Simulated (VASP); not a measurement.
# CsAuBr₃: electron bands by LDA, TPSS and r²SCAN

CsAuBr₃ (space group I4/mmm, No. 139), a = 7.759 Å and c = 11.308 Å. The same cell and path were run with LDA, TPSS and r²SCAN in VASP. Each set has its zero at its own valence-band top.

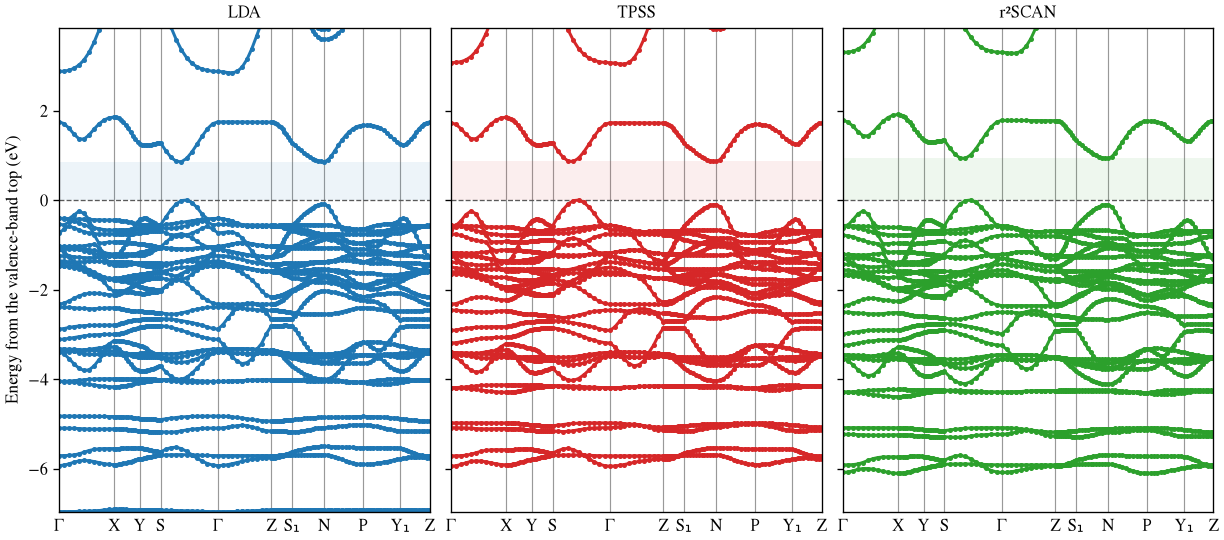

| functional | gap on the path (eV) | smallest vertical gap (eV) | valence top | conduction bottom |
| --- | --- | --- | --- | --- |
| LDA | 0.86 | 0.87 | between S and Γ (about 45 % of the way from S) | between S and Γ (about 36 % of the way from S) |
| TPSS | 0.86 | 0.88 | between S and Γ (about 45 % of the way from S) | N |
| r²SCAN | 0.93 | 0.95 | between S and Γ (about 45 % of the way from S) | N |

r²SCAN gives the widest gap on this path, 0.93 eV, and LDA the narrowest, 0.86 eV: 0.07 eV apart. The place of a band edge changes with the functional, as the table shows. No spin–orbit coupling is included, which for Au changes the bands noticeably.

Values given without a source come from calculations.

Wall times of the underlying runs (VASP, SCF and bands, CsAuBr3, 10 atoms, k-mesh 3×3×3, cutoff 400 eV), all on 8 MPI ranks of Intel Xeon 6975P-C (Granite Rapids), shared host:

| level | wall time |
| --- | --- |
| LDA | 2.5 min |
| r2SCAN | 7.8 min |
| TPSS | 6.7 min |
